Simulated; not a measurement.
**SiO2: geometry relaxation (part 1 of 3)**

The run: geometry relaxation of SiO2 (12 atoms in the cell). Method and program: DFT PBE, scalar-relativistic, plane waves, PAW, no spin polarisation.

The structure derives from a Materials Project entry. It belongs to a series of runs on one base structure; here: relaxed at -2 GPa.

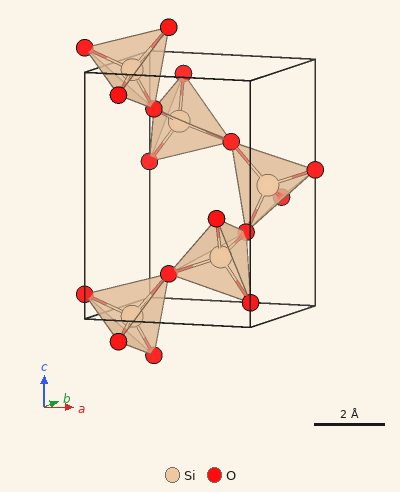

Figure 1. The starting structure (polyhedral view of the cell of the calculation, seen slightly off an axis; polyhedra are completed across the faces of the cell). An atom can appear more than once, as a periodic image.

## The input
```yaml
crystal:
  lattice:
    - [5.115959817, 0.0, 0.0]
    - [0.0, 5.115959817, 0.0]
    - [0.0, 0.0, 7.1433905285]
  atoms:
    - { symbol: Si, position: [0.2060177856, 0.2060177856, 0.0] }
    - { symbol: Si, position: [0.2939822144, 0.7060177856, 0.75] }
    - { symbol: Si, position: [0.7060177856, 0.2939822144, 0.25] }
    - { symbol: Si, position: [0.7939822144, 0.7939822144, 0.5] }
    - { symbol: O, position: [0.5936790246, 0.7411316555, 0.6743341286] }
    - { symbol: O, position: [0.4063209754, 0.2588683445, 0.1743341286] }
    - { symbol: O, position: [0.7411316555, 0.5936790246, 0.3256658714] }
    - { symbol: O, position: [0.2411316555, 0.9063209754, 0.9243341286] }
    - { symbol: O, position: [0.2588683445, 0.4063209754, 0.8256658714] }
    - { symbol: O, position: [0.0936790246, 0.7588683445, 0.5756658714] }
    - { symbol: O, position: [0.9063209754, 0.2411316555, 0.0756658714] }
    - { symbol: O, position: [0.7588683445, 0.0936790246, 0.4243341286] }
basis:
  ecutwfc: 420
kpoints:
  mp_grid: { grid: [6, 6, 4] }
hamiltonian:
  xc: pbe
scf:
  occupations: { method: gaussian, width: 0.02 }
output:
  forces: true
  stress: true
  eigenvalues: true
  write_density: true
  write_potential: true
  elf: true
  volumetric_format: npy
relax:
  adjacent_minimum: "off"
  f_tol: 0.008
  max_steps: 50
  cell: { stress_tol: 0.08, p_target: -2.0 }
```

Run on 2 threads of Arm Neoverse V1, 24 GiB of memory available, shared host.

Launch command:
```bash
dft run input.yaml --threads 2 --pin off --max-ram 5120MiB --backend cpu --events-out ev --progress --plain --runs-dir out
```

## Log
```
Engine: dft, aarch64-unknown-linux-gnu
Pseudopotentials: kind: paw
Pseudopotential: Si, paw, valence charge 4, recommended cutoff 420 eV (normal), Si.paw
Pseudopotential: O, paw, valence charge 6, recommended cutoff 420 eV (normal), O.paw
Functional definition: PBE
  parameter kappa = 0.804
  parameter beta = 0.06672455060314922
  exchange = pbe_x(kappa = kappa, mu = beta*pi^2/3)
  correlation = pbe_c(beta = beta)
Crystal: 12 atoms, lattice volume = 186.964 Å³
Basis set: ecut = 420 eV, 3639 PW (Γ), exchange–correlation on 72×72×96 points (8 copies of the dense FFT grid, shifted against one another)
Bands: 44, of which v1, the nominal top of the filled ones, is band 32 counted from 1 (31 counted from 0)
Symmetry: 8 space group operations
Space group: P43212 (ITA 96), of the structure as read, at distance tolerance 5.7e-5 Å
k-points: 30 of 144 (time reversal used)
Non-local potential: Si, projectors of the file, l = 0: 2, l = 1: 2, l = 2: 2
Non-local potential: O, projectors of the file, l = 0: 2, l = 1: 2, l = 2: 1
PAW form: soft (Blöchl's): semilocal exchange-correlation on the pseudo side does not see the compensation charge
PAW one-centre angular grid: Si, 110 points (default); XC on 64 Gauss nodes
PAW one-centre angular grid: O, 110 points (default); XC on 64 Gauss nodes
Initial density: superposition of atomic densities (neutral atoms: chi_scale 0, normalization atom), corrected by the library's trained network
Initial wavefunctions: pseudopotential atomic-orbital guess
Functional: x = pbe(κ = 0.804, μ = 0.2195149727645171), c = pbe(β = 0.06672455060314922)
SCF iter   1: F=—  HF=-7096.345419 eV  |F-HF|=—  |Δ(HF+E_count)|=         —  Δρ=1.08e-3  dr2=8.37e-4  ethr=1.77e-3  ⟨swp⟩=7.5  Hψ=6899  notcnv=0  defer=30
preconditioner: auto → Resta (q_TF=auto, 2.282 Å⁻¹)  ε∞=2.8  [insulator: Δε(μ)=5.385 eV  Ē_g=16.253 eV  σ=0.020 eV  W_gap=1.00  n_scr=36 (ndim 8)  ℏωp=21.7 eV  f_vac=0.260  D(μ)=0.00/eV (n_scr^D=0)  ε∞_Penn≈2.8]
SCF iter   2: F=—  HF=-7096.347900 eV  |F-HF|=—  |Δ(HF+E_count)|=   2.48e-3  Δρ=4.92e-4  dr2=1.34e-4  ethr=1.31e-6  ⟨swp⟩=2.6  Hψ=2810  notcnv=0  defer=168
SCF iter   3: F=—  HF=-7096.348676 eV  |F-HF|=—  |Δ(HF+E_count)|=   7.76e-4  Δρ=2.05e-4  dr2=3.35e-5  ethr=2.09e-7  ⟨swp⟩=2.0  Hψ=1930  notcnv=0  defer=168
SCF iter   4: F=—  HF=-7096.348946 eV  |F-HF|=—  |Δ(HF+E_count)|=   2.70e-4  Δρ=2.86e-5  dr2=1.06e-6  ethr=5.24e-8  ⟨swp⟩=2.0  Hψ=2075  notcnv=0  defer=168
SCF iter   5: F=—  HF=-7096.348948 eV  |F-HF|=—  |Δ(HF+E_count)|=   2.05e-6  Δρ=8.36e-6  dr2=1.30e-7  ethr=1.66e-9  ⟨swp⟩=2.0  Hψ=1805  notcnv=0  defer=168
SCF iter   6: F=-7096.348948 eV  HF=-7096.348948 eV  |F-HF|=5.35e-9  |Δ(HF+E_count)|=   2.57e-7  Δρ=1.49e-6  dr2=3.98e-9  ethr=1.56e-10  ⟨swp⟩=16.6  Hψ=10274  notcnv=0
SCF 1 converged in 6 iterations: F = -7096.348948 eV  dr2 = 3.98e-9
  greatest PAW one-centre occupation: 0.859 electrons in one spin orbital (limit 2), on the O atom at site 9 (counted from 0), in its partial waves of l = 0
relax step   1: F+E_penalty+E_count = -7096.34894815 eV  Δ(F+E_penalty+E_count) = +0.000e0 eV  max|allowed force component| = 1.310e-1 eV/Å  Δτ_max = 0.0000 Å  P = -2.889 GPa  Ω = 186.964 Å³  (6 SCF iters, dr2 threshold 1.00e-7 eV, accepted)
Crystal: 12 atoms, lattice volume = 187.681 Å³
Initial density: handed on by an earlier stage of this run
Initial wavefunctions: those handed on with the density
iter 1 solved again at ethr=1.04e-5 eV; its pass at ethr=3.10e-3 eV (dr2=6.65e-3 eV) is discarded
SCF iter   1: F=—  HF=-7096.354577 eV  |F-HF|=—  |Δ(HF+E_count)|=         —  Δρ=2.54e-3  dr2=6.89e-3  ethr=1.04e-5  ⟨swp⟩=3.9  Hψ=6741  notcnv=0
preconditioner: auto → Resta (q_TF=auto, 2.280 Å⁻¹)  ε∞=2.8  [insulator: Δε(μ)=5.405 eV  Ē_g=16.273 eV  σ=0.020 eV  W_gap=1.00  n_scr=36 (ndim 8)  ℏωp=21.7 eV  f_vac=0.262  D(μ)=0.00/eV (n_scr^D=0)  ε∞_Penn≈2.8]
SCF iter   2: F=—  HF=-7096.353362 eV  |F-HF|=—  |Δ(HF+E_count)|=   1.22e-3  Δρ=1.36e-3  dr2=1.91e-3  ethr=1.04e-5  ⟨swp⟩=1.0  Hψ=1341  notcnv=0
SCF iter   3: F=—  HF=-7096.353179 eV  |F-HF|=—  |Δ(HF+E_count)|=   1.82e-4  Δρ=1.37e-4  dr2=1.89e-5  ethr=2.99e-6  ⟨swp⟩=2.9  Hψ=2158  notcnv=0
SCF iter   4: F=—  HF=-7096.353055 eV  |F-HF|=—  |Δ(HF+E_count)|=   1.24e-4  Δρ=7.54e-5  dr2=7.60e-6  ethr=1.87e-9  ⟨swp⟩=14.7  Hψ=13695  notcnv=0
SCF iter   5: F=-7096.353054 eV  HF=-7096.353054 eV  |F-HF|=2.70e-7  |Δ(HF+E_count)|=   1.39e-6  Δρ=1.67e-5  dr2=4.62e-7  ethr=1.87e-9  ⟨swp⟩=7.6  Hψ=9100  notcnv=0
SCF 2 converged in 5 iterations: F = -7096.353054 eV  dr2 = 4.62e-7
  greatest PAW one-centre occupation: 0.859 electrons in one spin orbital (limit 2), on the O atom at site 11 (counted from 0), in its partial waves of l = 0
relax step   2: F+E_penalty+E_count = -7096.35305437 eV  Δ(F+E_penalty+E_count) = -4.106e-3 eV  max|allowed force component| = 1.460e-1 eV/Å  Δτ_max = 0.0164 Å  P = -2.564 GPa  Ω = 187.681 Å³  energy of the carried Pulay correction = -2.219e-3 eV  (5 SCF iters, dr2 threshold 1.20e-6 eV, accepted)
[... from here on the SCF iterations and repeated set-up lines of each step are left out, up to the last step ...]
SCF 3 converged in 6 iterations: F = -7096.317204 eV  dr2 = 6.18e-7
relax step   3: F+E_penalty+E_count = -7096.31720409 eV  Δ(F+E_penalty+E_count) = +3.585e-2 eV  max|allowed force component| = 1.534e-1 eV/Å  Δτ_max = 0.0972 Å  P = -2.148 GPa  Ω = 193.521 Å³  energy of the carried Pulay correction = -2.000e-2 eV  (6 SCF iters, dr2 threshold 1.20e-6 eV, accepted)
SCF 4 converged in 6 iterations: F = -7096.281766 eV  dr2 = 1.33e-7
relax step   4: F+E_penalty+E_count = -7096.28176571 eV  Δ(F+E_penalty+E_count) = +3.544e-2 eV  max|allowed force component| = 1.315e-1 eV/Å  Δτ_max = 0.0686 Å  P = -2.152 GPa  Ω = 197.545 Å³  energy of the carried Pulay correction = -3.194e-2 eV  (6 SCF iters, dr2 threshold 1.20e-6 eV, accepted)
SCF 5 converged in 6 iterations: F = -7096.249029 eV  dr2 = 7.10e-8
relax step   5: F+E_penalty+E_count = -7096.24902901 eV  Δ(F+E_penalty+E_count) = +3.274e-2 eV  max|allowed force component| = 1.644e-2 eV/Å  Δτ_max = 0.0645 Å  P = -1.958 GPa  Ω = 200.586 Å³  energy of the carried Pulay correction = -4.080e-2 eV  (6 SCF iters, dr2 threshold 1.08e-6 eV, accepted)
SCF 6 converged in 6 iterations: F = -7096.232550 eV  dr2 = 1.22e-8
relax step   6: F+E_penalty+E_count = -7096.23254994 eV  Δ(F+E_penalty+E_count) = +1.648e-2 eV  max|allowed force component| = 3.396e-3 eV/Å  Δτ_max = 0.0229 Å  P = -2.026 GPa  Ω = 201.725 Å³  energy of the carried Pulay correction = -4.408e-2 eV  (6 SCF iters, dr2 threshold 1.69e-8 eV, accepted)
SCF 7 converged in 7 iterations: F = -7096.226119 eV  dr2 = 1.52e-10
relax step   7: F+E_penalty+E_count = -7096.22611868 eV  Δ(F+E_penalty+E_count) = +6.431e-3 eV  max|allowed force component| = 3.046e-3 eV/Å  Δτ_max = 0.0116 Å  P = -1.966 GPa  Ω = 202.152 Å³  energy of the carried Pulay correction = -4.530e-2 eV  (7 SCF iters, accepted)
SCF 8 converged in 7 iterations: F = -7096.298183 eV  dr2 = 4.96e-12
relax step   8: F+E_penalty+E_count = -7096.29818283 eV  Δ(F+E_penalty+E_count) = -7.206e-2 eV  max|allowed force component| = 3.103e-3 eV/Å  Δτ_max = 0.0000 Å  P = -1.370 GPa  Ω = 202.152 Å³  stress off target by 7.16e-1 GPa  SCF on the basis re-selected at this cell (its energy is not comparable with the rows above)  (7 SCF iters)
SCF 9 converged in 6 iterations: F = -7096.178174 eV  dr2 = 5.46e-8
relax step   9: F+E_penalty+E_count = -7096.17817431 eV  Δ(F+E_penalty+E_count) = +1.200e-1 eV  max|allowed force component| = 4.782e-2 eV/Å  Δτ_max = 0.0686 Å  P = -4.112 GPa  Ω = 209.076 Å³  energy of the carried Pulay correction = -2.237e-2 eV  (6 SCF iters, dr2 threshold 1.20e-6 eV, rejected (line search))
SCF 10 converged in 8 iterations: F = -7096.271008 eV  dr2 = 1.29e-11
relax step  10: F+E_penalty+E_count = -7096.27100753 eV  Δ(F+E_penalty+E_count) = +2.718e-2 eV  max|allowed force component| = 1.268e-2 eV/Å  Δτ_max = 0.0332 Å  P = -1.886 GPa  Ω = 204.335 Å³  energy of the carried Pulay correction = -6.520e-3 eV  (8 SCF iters, accepted)
SCF 11 converged in 7 iterations: F = -7096.202835 eV  dr2 = 4.61e-9
relax step  11: F+E_penalty+E_count = -7096.20283479 eV  Δ(F+E_penalty+E_count) = +6.817e-2 eV  max|allowed force component| = 3.952e-2 eV/Å  Δτ_max = 0.0960 Å  P = -2.739 GPa  Ω = 208.921 Å³  energy of the carried Pulay correction = -2.182e-2 eV  (7 SCF iters, dr2 threshold 5.28e-8 eV, accepted)
SCF 12 converged in 5 iterations: F = -7096.214665 eV  dr2 = 2.92e-7
relax step  12: F+E_penalty+E_count = -7096.21466465 eV  Δ(F+E_penalty+E_count) = -1.183e-2 eV  max|allowed force component| = 7.461e-3 eV/Å  Δτ_max = 0.0138 Å  P = -2.126 GPa  Ω = 208.376 Å³  energy of the carried Pulay correction = -1.988e-2 eV  (5 SCF iters, dr2 threshold 1.20e-6 eV, accepted)
SCF 13 converged in 6 iterations: F = -7096.210887 eV  dr2 = 5.63e-9
relax step  13: F+E_penalty+E_count = -7096.21088708 eV  Δ(F+E_penalty+E_count) = +3.778e-3 eV  max|allowed force component| = 1.670e-3 eV/Å  Δτ_max = 0.0186 Å  P = -1.993 GPa  Ω = 208.642 Å³  energy of the carried Pulay correction = -2.082e-2 eV  (6 SCF iters, dr2 threshold 3.95e-8 eV, accepted)
SCF 14 converged in 8 iterations: F = -7096.199349 eV  dr2 = 1.22e-11
relax step  14: F+E_penalty+E_count = -7096.19934868 eV  Δ(F+E_penalty+E_count) = +1.154e-2 eV  max|allowed force component| = 1.664e-3 eV/Å  Δτ_max = 0.0307 Å  P = -2.054 GPa  Ω = 209.380 Å³  energy of the carried Pulay correction = -2.347e-2 eV  (8 SCF iters, accepted)
SCF 15 converged in 7 iterations: F = -7096.195090 eV  dr2 = 2.62e-10
relax step  15: F+E_penalty+E_count = -7096.19508979 eV  Δ(F+E_penalty+E_count) = +4.259e-3 eV  max|allowed force component| = 1.101e-2 eV/Å  Δτ_max = 0.0177 Å  P = -2.028 GPa  Ω = 209.647 Å³  energy of the carried Pulay correction = -2.445e-2 eV  (7 SCF iters, accepted)
SCF 16 converged in 7 iterations: F = -7096.188071 eV  dr2 = 4.03e-10
relax step  16: F+E_penalty+E_count = -7096.18807129 eV  Δ(F+E_penalty+E_count) = +7.018e-3 eV  max|allowed force component| = 5.626e-3 eV/Å  Δτ_max = 0.0240 Å  P = -2.085 GPa  Ω = 210.082 Å³  energy of the carried Pulay correction = -2.605e-2 eV  (7 SCF iters, dr2 threshold 7.58e-9 eV, accepted)
SCF 17 converged in 6 iterations: F = -7096.192474 eV  dr2 = 1.76e-9
relax step  17: F+E_penalty+E_count = -7096.19247424 eV  Δ(F+E_penalty+E_count) = -4.403e-3 eV  max|allowed force component| = 1.019e-3 eV/Å  Δτ_max = 0.0104 Å  P = -1.999 GPa  Ω = 209.814 Å³  energy of the carried Pulay correction = -2.506e-2 eV  (6 SCF iters, dr2 threshold 2.24e-8 eV, accepted)
SCF 18 converged in 6 iterations: F = -7096.219224 eV  dr2 = 2.63e-10
relax step  18: F+E_penalty+E_count = -7096.21922406 eV  Δ(F+E_penalty+E_count) = -2.675e-2 eV  max|allowed force component| = 1.023e-3 eV/Å  Δτ_max = 0.0000 Å  P = -1.918 GPa  Ω = 209.814 Å³  stress off target by 1.00e-1 GPa  SCF on the basis re-selected at this cell (its energy is not comparable with the rows above)  (6 SCF iters)
SCF 19 converged in 7 iterations: F = -7096.207410 eV  dr2 = 7.16e-10
relax step  19: F+E_penalty+E_count = -7096.20740987 eV  Δ(F+E_penalty+E_count) = +1.181e-2 eV  max|allowed force component| = 3.514e-3 eV/Å  Δτ_max = 0.0392 Å  P = -2.136 GPa  Ω = 210.591 Å³  energy of the carried Pulay correction = -2.199e-3 eV  (7 SCF iters, dr2 threshold 2.50e-8 eV, accepted)
SCF 20 converged in 5 iterations: F = -7096.211493 eV  dr2 = 8.84e-8
relax step  20: F+E_penalty+E_count = -7096.21149339 eV  Δ(F+E_penalty+E_count) = -4.084e-3 eV  max|allowed force component| = 7.611e-4 eV/Å  Δτ_max = 0.0086 Å  P = -2.017 GPa  Ω = 210.332 Å³  energy of the carried Pulay correction = -1.458e-3 eV  (5 SCF iters, dr2 threshold 9.07e-8 eV, accepted)
iter 1 solved again at ethr=4.31e-7 eV; its pass at ethr=3.10e-3 eV (dr2=2.76e-4 eV) is discarded
SCF iter   1: F=—  HF=-7096.212431 eV  |F-HF|=—  |Δ(HF+E_count)|=         —  Δρ=5.96e-5  dr2=2.93e-7  ethr=4.31e-7  ⟨swp⟩=4.5  Hψ=10317  notcnv=0
eigensolver tolerance schedule: the retry pair's looser diagonalisation over-reported the residual by 942.05 of it (diagonalisation noise at 0.15 of the residual, at the tolerance the schedule requests for it); recorded, not acted on — ethr = c·dr2/N_el stays at c = 1.0e-1
preconditioner: auto → Resta (q_TF=auto, 2.238 Å⁻¹)  ε∞=2.6  [insulator: Δε(μ)=5.304 eV  Ē_g=16.199 eV  σ=0.020 eV  W_gap=1.00  n_scr=36 (ndim 8)  ℏωp=20.5 eV  f_vac=0.330  D(μ)=0.00/eV (n_scr^D=0)  ε∞_Penn≈2.6]
SCF iter   2: F=—  HF=-7096.212761 eV  |F-HF|=—  |Δ(HF+E_count)|=   3.30e-4  Δρ=3.03e-5  dr2=9.16e-8  ethr=4.57e-10  ⟨swp⟩=3.0  Hψ=3077  notcnv=0
SCF iter   3: F=—  HF=-7096.212887 eV  |F-HF|=—  |Δ(HF+E_count)|=   1.26e-4  Δρ=4.68e-6  dr2=2.77e-8  ethr=1.43e-10  ⟨swp⟩=3.0  Hψ=2727  notcnv=0
SCF iter   4: F=—  HF=-7096.212887 eV  |F-HF|=—  |Δ(HF+E_count)|=   3.23e-7  Δρ=7.14e-7  dr2=1.31e-9  ethr=4.33e-11  ⟨swp⟩=2.0  Hψ=2040  notcnv=0
SCF iter   5: F=-7096.212887 eV  HF=-7096.212887 eV  |F-HF|=5.73e-9  |Δ(HF+E_count)|=   6.78e-9  Δρ=2.94e-7  dr2=1.87e-10  ethr=1.00e-12  ⟨swp⟩=9.3  Hψ=7503  notcnv=0
SCF 21 converged in 5 iterations: F = -7096.212887 eV  dr2 = 1.87e-10
  greatest PAW one-centre occupation: 0.857 electrons in one spin orbital (limit 2), on the O atom at site 7 (counted from 0), in its partial waves of l = 0
relax step  21: F+E_penalty+E_count = -7096.21288700 eV  Δ(F+E_penalty+E_count) = -1.394e-3 eV  max|allowed force component| = 7.111e-4 eV/Å  Δτ_max = 0.0000 Å  P = -2.015 GPa  Ω = 210.332 Å³  stress off target by 1.77e-2 GPa  SCF on the basis re-selected at this cell (its energy is not comparable with the rows above)  (5 SCF iters)
```

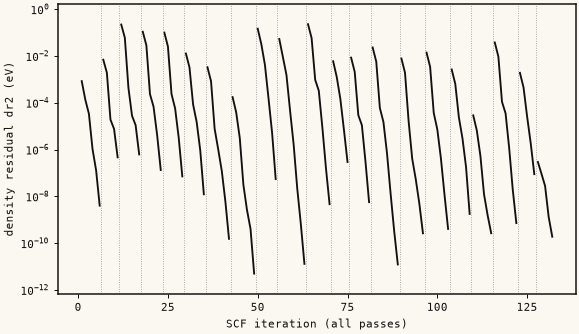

Figure 2. Convergence of the self-consistent field: density residual dr2 against the SCF iteration. The dotted lines part the SCF passes of the relaxation: geometry steps, rejected trials and re-solves on a re-selected basis. The 21 passes take 5 to 8 iterations each, 132 in all.

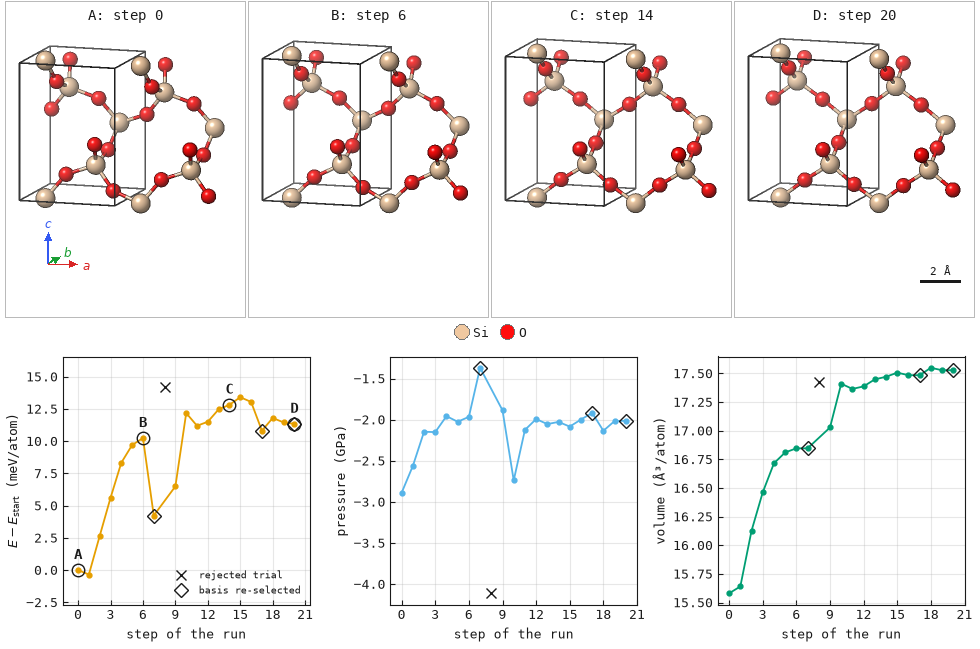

Figure 3. Frames of the relaxation (ball-and-stick view of the cell of the calculation, repeated 2 × 1 × 1, seen slightly off an axis) above the curves, on which the letters mark them (the first geometry is step 0 here and step 1 in the log).

Cost: the run behind this (12 atoms in its input) took 5.8 min of wall time on 2 threads of Arm Neoverse V1. The machine was shared, and the program was a development build.
